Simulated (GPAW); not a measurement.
# Energy-loss spectra of Mg2NCl at finite momentum

What would EELS show for Mg2NCl at finite q?

Calculated with GPAW 26.7.0; DFT, PBE, plane-wave PAW (GPAW data sets), scalar-relativistic, RPA, finite momentum transfer.

## Step 1: Starting point

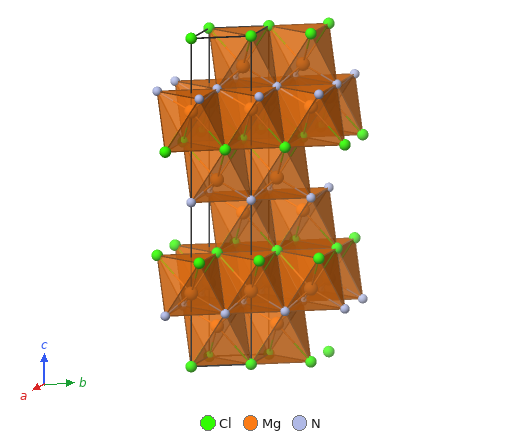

The starting structure, seen slightly off an axis (chlorine green, magnesium orange, nitrogen light blue). 1×2×1 cells are drawn. This picture shows the conventional cell, with its axes. Bonds to atoms that aren't drawn are left out. Some periodic images of atoms are drawn too.

Coordinates:

```
Cl Mg N
1.0
     1.66067    0.95879    6.00298
    -1.66067    0.95879    6.00298
     0.00000   -1.91757    6.00298
Cl Mg N
1 2 1
Direct
  0.00000 0.00000 0.00000
  0.77719 0.77719 0.77719
  0.22282 0.22282 0.22282
  0.50000 0.50000 0.50000
```

## Step 2: Ground state

First the ground state: is it a metal or has it a gap?

This step: DFT, PBE, plane-wave PAW (GPAW data sets), scalar-relativistic, ground state (GPAW 26.7.0).

gs.py

```python
from ase import Atoms
from ase.dft.bandgap import bandgap
from gpaw import GPAW, PW, FermiDirac

atoms = Atoms(['Cl', 'Mg', 'Mg', 'N'],
              cell=[[1.660666616095, 0.958786317820, 6.002977000003],
                    [-1.660666616095, 0.958786317820, 6.002977000003],
                    [0.000000000000, -1.917572635690, 6.002976999995]],
              scaled_positions=[[0.000000000000, 0.000000000000, 0.000000000000],
                                [0.777185000000, 0.777185000000, 0.777185000000],
                                [0.222815000000, 0.222815000000, 0.222815000000],
                                [0.500000000000, 0.500000000000, 0.500000000000]],
              pbc=[True, True, True])
atoms.calc = GPAW(mode=PW(450), xc='PBE', kpts={'size': (8, 8, 8), 'gamma': True},
                  occupations=FermiDirac(0.05), maxiter=150, txt='gs.txt')
print('energy (eV)', atoms.get_potential_energy())
print('Fermi level (eV)', atoms.calc.get_fermi_level())
print('valence electrons', atoms.calc.get_number_of_electrons())
print('gap (eV)', bandgap(atoms.calc, output=None)[0])
print('direct gap (eV)', bandgap(atoms.calc, direct=True, output=None)[0])
atoms.calc.write('gs.gpw')
```

Run with:

```sh
$ OMP_NUM_THREADS=1 python gs.py
```

Numbers of over 12 decimals in the logs are rounded to 6 here.

Log:

```text
__  _  _
 | _ |_)|_||  |
 |__||  | ||/\| - 26.7.0

Versions:
  Python: 3.12.14
  ASE:    3.29.0
  Numpy:  2.5.5
  Scipy:  1.18.1
  Libxc:  7.0.0

Input parameters:
  mode=PW(ecut=450.000000),
  kpts=MonkhorstPack(size=(8, 8, 8), gamma=True),
  maxiter=150,
  occupations=Occupations(name='fermi-dirac', width=0.05, fixmagmom=False),
  xc=XC(name='PBE')

Diagonalizing LCAO Hamiltonian
Converting LCAO to pw mode

       Mg
[...]
|         22 |        15.413 |     0.000 |
|         23 |        17.073 |     0.000 |

Gap: 2.162 eV
Transition (v -> c):
  (s=0, k=5, n=15, [0.12, 0.12, 0.12]) -> (s=0, k=0, n=16, [0.00, 0.00, 0.00])
Direct/indirect transitions are different
Direct gap: 2.169 eV
Transition at: (s=0, k=0, n=15, [0.00, 0.00, 0.00])

--- standard output ---
energy (eV) -16.942780
Fermi level (eV) 6.293616
valence electrons 32.0
gap (eV) 2.162270
direct gap (eV) 2.169102
[key lines of the parts left out:]
Converged in 10 steps
Free energy:     -16.942780
dipole moment: (-0.000000, 0.000000, -67.463516)  # |e|*Ang
```

The job ended after 37 s (1 thread of Intel Xeon 6975P-C (Granite Rapids), shared host; peak memory 0.23 GiB).

This step gave:

* energy: -16.94 eV
* Fermi energy: 6.294 eV
* gap on the k-mesh: 2.162 eV
* direct gap on the mesh: 2.169 eV
* electrons: 32

There is a gap, 2.16 eV on this mesh (points off the mesh can give less).

## Step 3: Bands for the response

At the fixed density, many empty bands are solved on the mesh of the response, since the spectrum sums over them.

This step: DFT, PBE, plane-wave PAW (GPAW data sets), scalar-relativistic, bands at fixed density (GPAW 26.7.0).

nscf.py

```python
from ase.dft.bandgap import bandgap
from gpaw import GPAW, FermiDirac

calc = GPAW('gs.gpw').fixed_density(kpts={'size': (10, 10, 10), 'gamma': True}, nbands=51, convergence={'bands': 45},
                                    occupations=FermiDirac(0.001), txt='nscf.txt')
print('gap (eV)', bandgap(calc, output=None)[0])
print('direct gap (eV)', bandgap(calc, direct=True, output=None)[0])
print('top band over the Fermi level (eV)', min(calc.get_eigenvalues(kpt=k)[44] for k in range(len(calc.get_ibz_k_points()))) - calc.get_fermi_level())
calc.write('full.gpw', mode='all')
```

Run with:

```sh
$ OMP_NUM_THREADS=1 python nscf.py
```

Log:

```text
Diagonalizing LCAO Hamiltonian
Converting LCAO to pw mode
convergence criteria:
- Maximum integral of absolute [eigenst]ate change: 4e-08 eV^2 / valence electron
maximum number of iterations: 150

SCF iterations
|iter     |      energy | eigst |  dens |
|iter:   1||             | +3.34 |       |
|iter:   2||             | +2.30 |       |
|iter:   3||             | +1.46 |       |
[...]
|iter:  11||             | -6.12 |       |
|iter:  12||             | -7.01 |       |
|iter:  13||             | -7.53c|       |
SCF steps: 13
  __  _  _
 | _ |_)|_||  |
 |__||  | ||/\| - 26.7.0

Versions:
  Python: 3.12.14
  ASE:    3.29.0
  Numpy:  2.5.5
  Scipy:  1.18.1
  Libxc:  7.0.0

Input parameters:
  mode=PW(ecut=450.000000),
  convergence={'bands': 45},
  gpts=array([32, 32, 32]),
  kpts=MonkhorstPack(size=(10, 10, 10), gamma=True),
  maxiter=150,
  nbands=51,
  occupations=Occupations(name='fermi-dirac', width=0.001, fixmagmom=False),
  parallel={},
  xc=XC(name='PBE')

--- standard output ---
gap (eV) 2.161000
direct gap (eV) 2.169102
top band over the Fermi level (eV) 27.285532
```

Run time: 2.3 min. Hardware: 1 thread; peak memory 0.36 GiB.

Numbers from this step:

| Quantity | Value |
| --- | --- |
| gap on the k-mesh | 2.161 eV |

## Step 4: Loss at finite momentum

The inverse dielectric function at finite momentum is what electrons and inelastic X-rays measure.

This step: DFT, PBE, plane-wave PAW (GPAW data sets), scalar-relativistic, RPA, finite momentum transfer (GPAW 26.7.0).

eels.py

```python
import numpy as np
from gpaw.response.df import DielectricFunction

df = DielectricFunction('full.gpw', frequencies={'type': 'nonlinear', 'domega0': 0.03, 'omega2': 8},
                        ecut=50,
                        eta=0.15,
                        nbands=45,
                        txt='df.txt')
for i, q_c in enumerate([[0.0000000000, 0.1000000000, 0.0000000000], [0.0000000000, 0.2000000000, 0.0000000000], [0.0000000000, 0.3000000000, 0.0000000000], [0.0000000000, 0.5000000000, 0.0000000000], [0.0000000000, 0.8000000000, 0.0000000000], [0.0000000000, 1.0000000000, 0.0000000000]]):
    df.get_eels_spectrum(xc='RPA', q_c=np.array(q_c), filename=f'eels_{i}.csv')
```

Run with:

```sh
$ OMP_NUM_THREADS=1 python eels.py
```

Log:

```text
Using integrator: PointIntegrator
NonLinearFrequencyDescriptor(from 0.000 to 106.549 eV, 546 points)
Nonperiodic BCs:  [False False False]
Using integrator: PointIntegrator
NonLinearFrequencyDescriptor(from 0.000 to 106.549 eV, 546 points)
Nonperiodic BCs:  [False False False]

Calculating chi0 body with:
    Ground state adapter containing:
    Number of spins: 1
    Number of kpoints: 1000
    Number of irreducible kpoints: 116
    Number of completely occupied states: 16
    Number of partially occupied states: 16

    Linear response parametrization:
    q_c: [0.0, 0.1, 0.0]
    Number of frequency points: 546
    Planewave cutoff: 50.0
    Number of bands: 45
    Number of planewaves: 42
    Broadening (eta): 0.15

Integrating chi0 body.

Symmetries of q_c:
    Direct symmetries (Uq -> q): 2
    Indirect symmetries (TUq -> q): 0
In total 2 allowed symmetries.

550 groups of equivalent kpoints. 45.000000% reduction.

Integral kind: spectral function
```

It took 5.6 min on 1 thread; peak memory 0.32 GiB.

Read-outs, printed or worked out from the files:

| Property | Result |
| --- | --- |
| centre of weight of the strongest loss peak in the window | 19.20 eV |

The loss function −Im 1/ε(q,E) has structure finer than the step of the table below, so its rows give means over 2.5 eV, whole bins alone (the curve runs from 0 to 27.1 eV). Peaks (eV: height): q = 0.22 Å⁻¹ 19.45: 1.97; q = 0.44 Å⁻¹ 19.81: 1.78; q = 0.66 Å⁻¹ 19.45: 1.52; q = 1.11 Å⁻¹ 25.45: 0.970.

The momentum lies along (-0.86, 0.49, 0.16); shown as far as the bands summed reach, 27 eV; sum at mesh points, not converged in k. Table of loss function −Im 1/ε(q,E) by energy loss; means over each step:

```csv
energy loss (eV),q = 0.22 Å⁻¹,q = 0.44 Å⁻¹,q = 0.66 Å⁻¹,q = 1.11 Å⁻¹,q = 1.77 Å⁻¹
2.5,0.0168,0.00794,0.00380,0.00219,0.00155
5.0,0.0831,0.0709,0.0537,0.0291,0.0200
7.5,0.169,0.154,0.138,0.116,0.0804
10.0,0.243,0.239,0.243,0.224,0.158
12.5,0.385,0.370,0.337,0.294,0.257
15.0,0.680,0.655,0.616,0.503,0.303
17.5,1.44,1.30,1.10,0.685,0.324
20.0,1.73,1.57,1.31,0.715,0.363
22.5,0.949,0.961,0.956,0.779,0.399
25.0,0.856,0.888,0.927,0.917,0.528
```

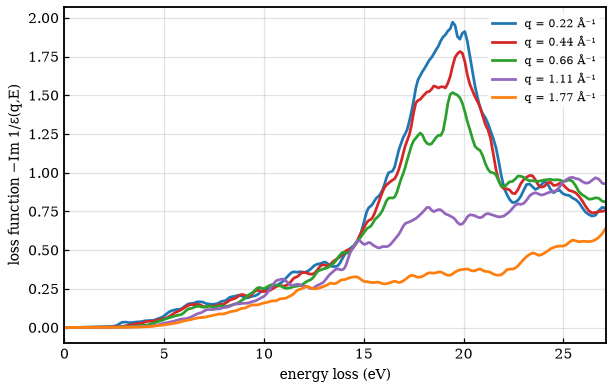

Loss function −Im 1/ε(q,E) against energy loss.

## Step 5: Results

```json
{
  "centre of weight of the strongest loss peak in the window (loss at finite momentum, q = 0.22 per Å)": "19.2 eV"
}
```

In words: At q = 0.22 Å⁻¹ the loss function has distinct maxima near 19.5 eV and 24.1 eV. Heights and fine structure depend on the k-mesh and the broadening typed. The window ends at 27 eV, and stronger loss can lie above it. Excitons are missing, and the PBE gap shifts the onset of loss.

[Machine, clock and banner lines and Python warnings are left out of the logs.]

[Logs are printed without paths, hosts, clocks, repeated set-up lines and the standing remarks that a program may print on its own settings, such as how far it seeks lower states.]

[Hosts, paths, dates, database ids (printed as entryN), source tags and the programs' standing remarks are cut or masked in the printed files.]
